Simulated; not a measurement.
**Optical spectrum of AgBr, level by level**

Settings are changed, step by step, from a base run on AgBr. The cell comes from an older database entry, whose edges can differ from later determinations, mostly by under a per cent.

Calculated with an electronic-structure code; DFT, PBE, plane-wave PAW, default files, scalar-relativistic, independent-particle optical response without local fields.

The database entry behind the starting cell differs from later determinations by our own check (about 0.6 % short of the room-temperature cell), so it need not match the best structure at ambient conditions.

## (1) Starting point

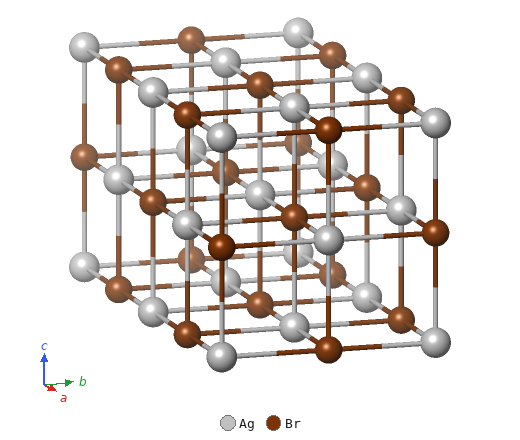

Start, viewed slightly off an axis; silver light grey, bromine brown. 2×1×1 cells are drawn. This picture shows the conventional cell, with its axes. Some periodic images of atoms are drawn too.

## (2) Spectrum

With the density converged, the vertical transitions are summed over the zone.

The input, input.yaml:

```yaml
crystal:
  lattice:
    - [0.0, 2.87015, 2.87015]
    - [2.87015, 0.0, 2.87015]
    - [2.87015, 2.87015, 0.0]
  atoms:
    - { symbol: Ag, position: [0.0, 0.0, 0.0] }
    - { symbol: Br, position: [0.5, 0.5, 0.5] }
kpoints:
  mp_grid: { grid: [7, 7, 7] }
scf:
  occupations: { method: fixed }
hamiltonian:
  xc: pbe
  pseudopotentials: { kind: paw }
output:
  optics:
    e_range: [0, 22]
    de: 0.05
    sigma: 0.1
    nscf_kmesh: { grid: [10, 10, 10] }
    bands: { spectra_wanted_up_to: 22 }
```

On the command line:

```
$ dft run input.yaml --threads 4 --pin off --max-ram 8192MiB --backend cpu --events-out ev --progress --plain --runs-dir out
```

Numbers of over 12 decimals in the logs are rounded to 6 here.

The program printed:

```text
[...]
Crystal: 2 atoms, lattice volume = 47.287 Å³
Basis set: ecut = 420 eV, 941 PW (Γ)
Bands: 17, of which v1, the nominal top of the filled ones, is band 13 counted from 1 (12 counted from 0)
[...]
Space group: Fm-3m (ITA 225), of the structure as read, at distance tolerance 3.6e-5 Å
k-points: 20 of 343
[...]
preconditioner: auto → none  [insulator: Δε(μ)=0.743 eV  Ē_g=10.606 eV  n_scr=14 (ndim 8)  ℏωp=22.9 eV  f_vac=0.022  ε∞_Penn≈5.7]
[...]
SCF 1 converged in 7 iterations: F = -10374.348644 eV  dr2 = 1.25e-12
[...]
SCF converged after 7 iterations
Free energy (F): -10374.348644 eV
[...]
Fermi energy:    8.135042 eV
[...]
(head of the table of spectra)
# eps_inf(xx yy zz) = 6.406495 6.406495 6.406495
# eps_inf_bands = all
# eps_inf_summed_bands(xx yy zz) = 6.332858 6.332858 6.332858
# eps_inf_completed(xx yy zz) = 6.406495 6.406495 6.406495
# k_sum = mesh_cells
# eps2_relative_error = 0.0017
# eps_inf_relative_error = 0.0038
# f_sum_n_eff(xx yy zz) = 16.198926 16.198926 16.198926 of n_electrons = 26.000000
# f_sum_n_eff_momentum_only(xx yy zz) = 12.128675 12.128675 12.128675
# n_bands = 41
# n_bands_set_by = photon_energy
# valid_up_to_ev = 34.287249
# evaluated_top_ev = 128.900000
# all_electron_strengths = true
# band_completion = completed
# lanczos_steps = 6
# wanted_up_to_ev = 22.000000
# change_inside_cells = 0.0003 (estimated)
```

Wall time 5.8 s (4 threads of Intel Xeon 6975P-C (Granite Rapids), shared host); peak memory 0.71 GiB.

Numbers from this step:

| Quantity | Value |
| --- | --- |
| electronic dielectric constant ε∞, mean over x, y and z (by symmetry where fewer were run) | 6.406 |
| absorption onset, first axis (α over 10⁴ cm⁻¹, or the direct gap if that lies higher) | 2.607 eV |
| main peak of Im epsilon, first axis | 4.491 eV |
| photocurrent from vertical transitions in a film 500 nm thick on a perfect mirror (two passes), AM1.5G, no front reflection, all carriers collected | 4.935 mA/cm² |
| least direct gap on the mesh | 2.607 eV |
| bands summed | 41 |
| spectra valid up to | 34.29 eV |
| program's estimate of the k-sum error in Im epsilon | 0.17 % |
| electrons in the f-sum | 16.20 |

The Im ε, any direction has structure finer than the step of the table below, so its rows give means over 1 eV, whole bins alone (the curve runs from 0 to 22 eV). Peaks (eV: height): 4.5: 13.3, 7.8: 5.49.

Table of Im ε, any direction by photon energy; means over each step:

```
photon energy (eV)  Im ε, any direction
                 1                    0
                 2              0.00211
                 3                 2.07
                 4                 8.17
                 5                 8.10
                 6                 4.59
                 7                 3.72
                 8                 5.05
                 9                 3.90
                10                 3.93
                11                 2.95
                12                 2.14
                13                 1.11
                14                 1.00
                15                 1.09
                16                 1.09
                17                0.984
                18                 1.06
                19                 1.01
                20                0.791
                21                0.699
```

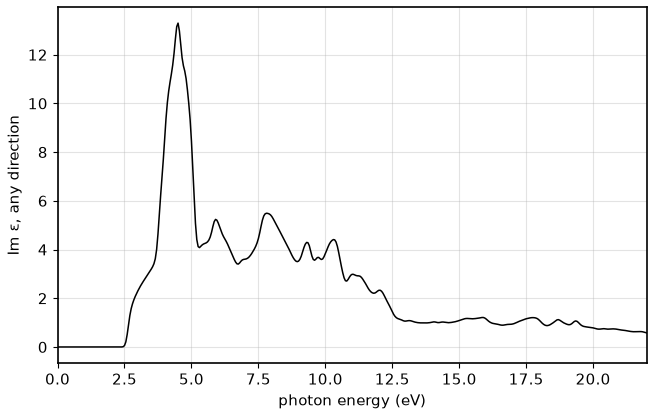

Im ε, any direction, plotted against photon energy.

## (3) Sum at the mesh points, 10×10×10

How good is the plain sum over mesh points?

input.yaml, as its differences from that of step 2:

```diff
@@ -21,2 +21,3 @@
     nscf_kmesh: { grid: [10, 10, 10] }
+    kdotp_interpolation: "off"
     bands: { spectra_wanted_up_to: 22 }
```

The program printed:

```text
[...]
Crystal: 2 atoms, lattice volume = 47.287 Å³
Basis set: ecut = 420 eV, 941 PW (Γ)
Bands: 17, of which v1, the nominal top of the filled ones, is band 13 counted from 1 (12 counted from 0)
[...]
k-points: 20 of 343
[...]
SCF 1 converged in 7 iterations: F = -10374.348644 eV  dr2 = 1.25e-12
[...]
SCF converged after 7 iterations
Free energy (F): -10374.348644 eV
[...]
Fermi energy:    8.135042 eV
[...]
(head of the table of spectra)
# eps_inf(xx yy zz) = 6.410086 6.410086 6.410086
# eps_inf_bands = all
# eps_inf_summed_bands(xx yy zz) = 6.336382 6.336382 6.336382
# eps_inf_completed(xx yy zz) = 6.410086 6.410086 6.410086
# k_sum = mesh_points (output.optics.kdotp_interpolation: off)
# eps_inf_relative_error = 0.0016
# f_sum_n_eff(xx yy zz) = 16.191893 16.191893 16.191893 of n_electrons = 26.000000
# f_sum_n_eff_momentum_only(xx yy zz) = 12.128213 12.128213 12.128213
# n_bands = 41
# n_bands_set_by = photon_energy
# valid_up_to_ev = 34.950379
# evaluated_top_ev = 128.900000
# all_electron_strengths = true
# band_completion = completed
# lanczos_steps = 7
# wanted_up_to_ev = 22.000000
```

Elapsed: 2.5 s, on 4 threads; peak memory 0.4 GiB.

Numbers from this step:

| Item | Value |
| --- | --- |
| electronic dielectric constant ε∞, mean over x, y and z (by symmetry where fewer were run) | 6.410 |
| spectra valid up to | 34.95 eV |
| electrons in the f-sum | 16.19 |

The sum runs over mesh points 0.19 Å⁻¹ apart with no interpolation, so peaks are partly noise of the mesh and static values carry its error.

The Im ε has structure finer than the step of the table below, so its rows give means over 2 eV, whole bins alone (the curve runs from 0 to 22 eV). Peaks (eV: height): base run 4.5: 13.3, 7.8: 5.49; sum at the mesh points, 10×10×10 4.0: 12.1, 4.4: 17.9, 4.8: 13.8, 5.2: 6.37, 5.6: 6.15, 6.3: 7.10, 7.9: 6.45.

The runs together. Table of Im ε by photon energy; means over each step:

```
photon energy (eV)  base run  sum at the mesh points, 10×10×10
                 2     0.343                             0.415
                 4      7.58                              7.56
                 6      4.43                              4.33
                 8      4.45                              4.54
                10      3.71                              3.64
                12      2.08                              2.12
                14      1.02                              1.01
                16      1.06                              1.07
                18      1.05                              1.07
                20     0.824                             0.810
```

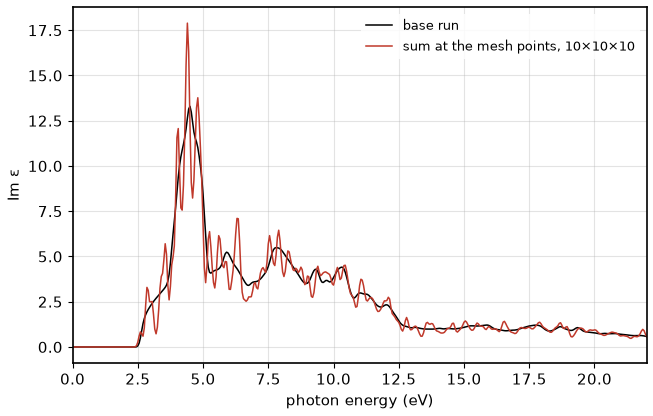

Im ε, plotted against photon energy.

ε∞ stays at 6.41 and the least direct gap stays at 2.61 eV, in 42 % of the base run's time.

## (4) Norm-conserving files

The geometry of step 2 again, with the potentials and the cutoff changed.

Another family of potentials for the same physics.

This step: DFT, PBE, plane waves, norm-conserving files, scalar-relativistic, independent-particle optical response without local fields.

input.yaml, as its differences from that of step 3:

```diff
@@ -14,3 +14,3 @@
   xc: pbe
-  pseudopotentials: { kind: paw }
+  pseudopotentials: { kind: nc }
 output:
@@ -21,3 +21,2 @@
     nscf_kmesh: { grid: [10, 10, 10] }
-    kdotp_interpolation: "off"
     bands: { spectra_wanted_up_to: 22 }
```

The cutoff isn't typed and follows the default for these files.

The program printed:

```text
[...]
Crystal: 2 atoms, lattice volume = 47.287 Å³
Basis set: ecut = 960 eV, 3143 PW (Γ)
Bands: 17, of which v1, the nominal top of the filled ones, is band 13 counted from 1 (12 counted from 0)
[...]
k-points: 20 of 343
[...]
SCF 1 converged in 8 iterations: F = -4748.526057 eV  dr2 = 1.84e-9
[...]
SCF converged after 8 iterations
Free energy (F): -4748.526057 eV
[...]
Fermi energy:    8.177686 eV
[...]
(head of the table of spectra)
# eps_inf(xx yy zz) = 6.420776 6.420776 6.420776
# eps_inf_bands = all
# eps_inf_summed_bands(xx yy zz) = 6.343573 6.343573 6.343573
# eps_inf_completed(xx yy zz) = 6.420776 6.420776 6.420776
# k_sum = mesh_cells
# eps2_relative_error = 0.0021
# eps_inf_relative_error = 0.0038
# f_sum_n_eff(xx yy zz) = 16.359416 16.359416 16.359416 of n_electrons = 26.000000
# f_sum_n_eff_momentum_only(xx yy zz) = 17.350782 17.350782 17.350782
# n_bands = 41
# n_bands_set_by = photon_energy
# valid_up_to_ev = 34.309050
# evaluated_top_ev = 129.000000
# band_completion = completed
# lanczos_steps = 10
# wanted_up_to_ev = 22.000000
# change_inside_cells = 0.0003 (estimated)
```

Wall time 6.8 s (4 threads); peak memory 0.79 GiB.

This step gave:

| Item | Value |
| --- | --- |
| electronic dielectric constant ε∞, mean over x, y and z (by symmetry where fewer were run) | 6.421 |
| absorption onset, first axis (α over 10⁴ cm⁻¹, or the direct gap if that lies higher) | 2.608 eV |
| photocurrent from vertical transitions in a film 500 nm thick on a perfect mirror (two passes), AM1.5G, no front reflection, all carriers collected | 4.926 mA/cm² |
| least direct gap on the mesh | 2.608 eV |
| spectra valid up to | 34.31 eV |
| program's estimate of the k-sum error in Im epsilon | 0.21 % |
| electrons in the f-sum | 16.36 |

The Im ε has structure finer than the step of the table below, so its rows give means over 1 eV, whole bins alone (the curve runs from 0 to 22 eV). Peaks (eV: height): base run 4.5: 13.3, 7.8: 5.49; norm-conserving files 4.5: 13.3, 7.8: 5.52.

The runs together. Table of Im ε by photon energy; means over each step:

```
photon energy (eV)  base run  norm-conserving files
                 1         0                      0
                 2   0.00211                0.00207
                 3      2.07                   2.06
                 4      8.17                   8.15
                 5      8.10                   8.11
                 6      4.59                   4.60
                 7      3.72                   3.73
                 8      5.05                   5.07
                 9      3.90                   3.93
                10      3.93                   3.94
                11      2.95                   2.97
                12      2.14                   2.17
                13      1.11                   1.12
                14      1.00                   1.01
                15      1.09                   1.10
                16      1.09                   1.10
                17     0.984                  0.998
                18      1.06                   1.07
                19      1.01                   1.03
                20     0.791                  0.800
                21     0.699                  0.705
```

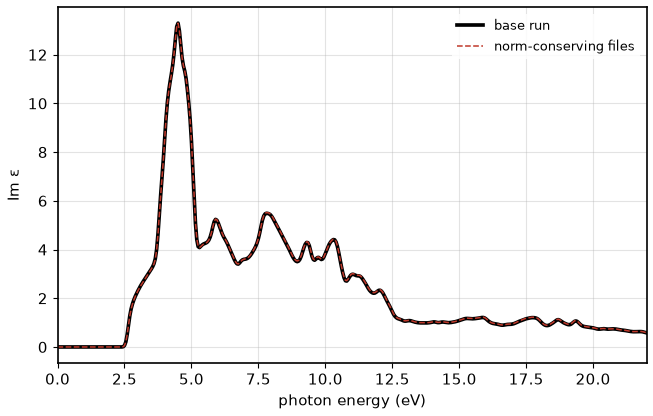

Im ε, plotted against photon energy.

ε∞ goes from 6.41 to 6.42, the least direct gap stays at 2.61 eV, the onset stays at 2.61 eV and the main peak stays at 4.49 eV, at about the same cost.

## (5) All-electron LAPW

The same functional with all electrons and no frozen core.

This step: DFT, PBE, all-electron LAPW, scalar-relativistic, independent-particle optical response without local fields.

input.yaml, as its differences from that of step 4:

```diff
@@ -14,3 +14,3 @@
   xc: pbe
-  pseudopotentials: { kind: nc }
+  pseudopotentials: { kind: all_electron, lapw: {} }
 output:
```

The program printed:

```text
[...]
Crystal: 2 atoms, lattice volume = 47.287 Å³
Basis set: ecut = 250.853499 eV, 411 PW (Γ), exchange–correlation at level 2
Bands: 27, of which v1, the nominal top of the filled ones, is band 22 counted from 1 (21 counted from 0)
[...]
k-points: 20 of 343
[...]
SCF 1 converged in 9 iterations: F = -215582.069637 eV  dr2 = 1.36e-12
[...]
SCF converged after 9 iterations
Free energy (F): -215582.069637 eV
[...]
Fermi energy:    9.995695 eV
[...]
(head of the table of spectra)
# eps_inf(xx yy zz) = 6.373389 6.373389 6.373389
# eps_inf_bands = summed_not_served
# eps_inf_summed_bands(xx yy zz) = 6.373389 6.373389 6.373389
# eps_inf_relative_error = 0.0015
# f_sum_n_eff(xx yy zz) = 19.764580 19.764580 19.764580 of n_electrons = 44.000000
# n_bands = 60
# n_bands_set_by = photon_energy
# valid_up_to_ev = 42.874747
# evaluated_top_ev = 278.150000
```

It took 6.5 s on 4 threads; peak memory 0.44 GiB.

This step gave:

- electronic dielectric constant ε∞, mean over x, y and z (by symmetry where fewer were run): 6.373
- bands summed: 60
- spectra valid up to: 42.87 eV
- electrons in the f-sum: 19.76

The sum runs over mesh points 0.19 Å⁻¹ apart with no interpolation, so peaks are partly noise of the mesh and static values carry its error.

The Im ε has structure finer than the step of the table below, so its rows give means over 2 eV, whole bins alone (the curve runs from 0 to 22 eV). Peaks (eV: height): base run 4.5: 13.3, 7.8: 5.49; all-electron LAPW 4.0: 12.1, 4.4: 17.9, 4.8: 13.8, 5.2: 6.37, 5.6: 6.12, 6.3: 7.09, 7.9: 6.44.

The runs together. The Im ε by photon energy; means over each step:

```
photon energy (eV)  base run  all-electron LAPW
                 2     0.343              0.414
                 4      7.58               7.55
                 6      4.43               4.33
                 8      4.45               4.54
                10      3.71               3.64
                12      2.08               2.12
                14      1.02               1.01
                16      1.06               1.07
                18      1.05               1.07
                20     0.824              0.808
```

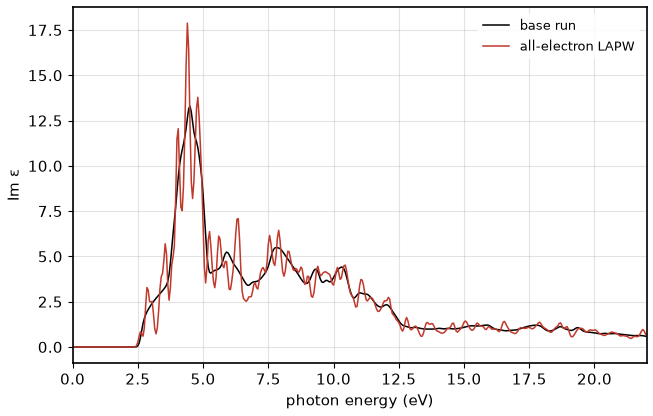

Im ε against photon energy.

ε∞ goes from 6.41 to 6.37 and the least direct gap stays at 2.61 eV, at about the same cost. This run lacks the estimate for the higher bands; the summed bands alone gave 6.33 in the other. Part of this change is the error of a sum at mesh points without interpolation, not the method.

## (6) Runs side by side

Times are for 4 threads of Intel Xeon 6975P-C (Granite Rapids), shared host. The series side by side:

```
no.                                                 run  electronic dielectric constant ε∞, mean over x, y and z (by symmetry where fewer were run)  least direct gap on the mesh (eV)   time  memory (GiB)
  1                                            spectrum                                                                                       6.406                              2.607  5.8 s          0.71
  2  sum at the mesh points, 10×10×10 (k not converged)                                                                                       6.410                              2.607  2.5 s          0.40
  3                               norm-conserving files                                                                                       6.421                              2.608  6.8 s          0.79
  4                 all-electron LAPW (k not converged)                                                                                       6.373                              2.608  6.5 s          0.44
```

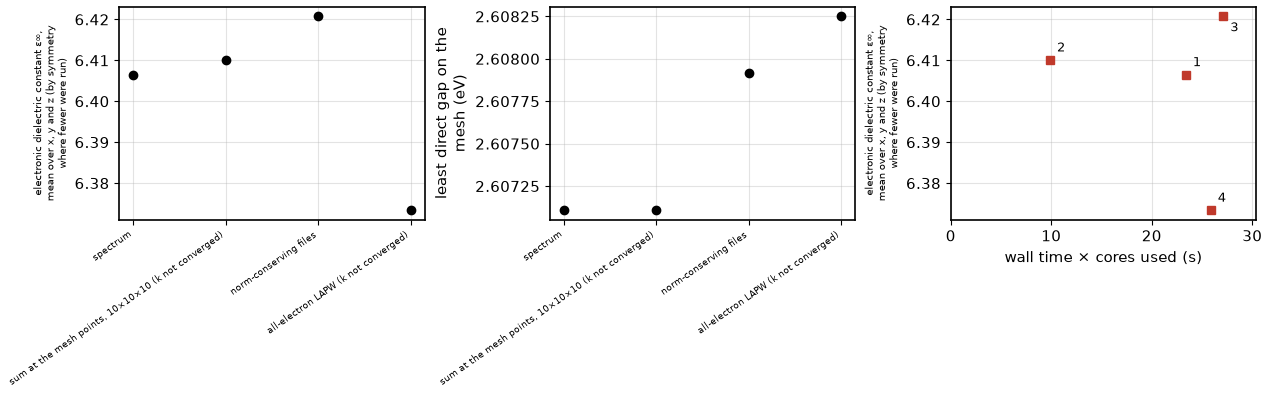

The series as plots; the last panel sets the first result against cost, with the runs numbered as in the table.

## (7) Summary of results

* electronic dielectric constant ε∞, mean over x, y and z (by symmetry where fewer were run) (independent particles): 6.41
* absorption onset, first axis (α over 10⁴ cm⁻¹, or the direct gap if that lies higher): 2.61 eV
* main peak of Im epsilon, first axis: 4.49 eV
* photocurrent from vertical transitions in a film 500 nm thick on a perfect mirror (two passes), AM1.5G, no front reflection, all carriers collected: 4.93 mA/cm²

**Reading.** ε∞ changes by under 1 % in “all-electron LAPW, against the summed bands alone”, “norm-conserving files” and “sum at the mesh points, 10×10×10”. Lines 0.1 eV wide carry a tail of absorption under the direct gap, past the threshold already at 2.55 eV. Excitons and phonon-assisted transitions are missing, and so are local fields; PBE gaps are as a rule too small, which pulls the onset down and ε∞ up. In the base run ε includes the program's bounded estimate of what the bands above those summed add.

[Logs are printed without paths, hosts, clocks, repeated set-up lines and the standing remarks that a program may print on its own settings, such as how far it seeks lower states.]

[Hosts, paths, dates, database ids (printed as entryN), source tags and the programs' standing remarks are cut or masked in the printed files.]
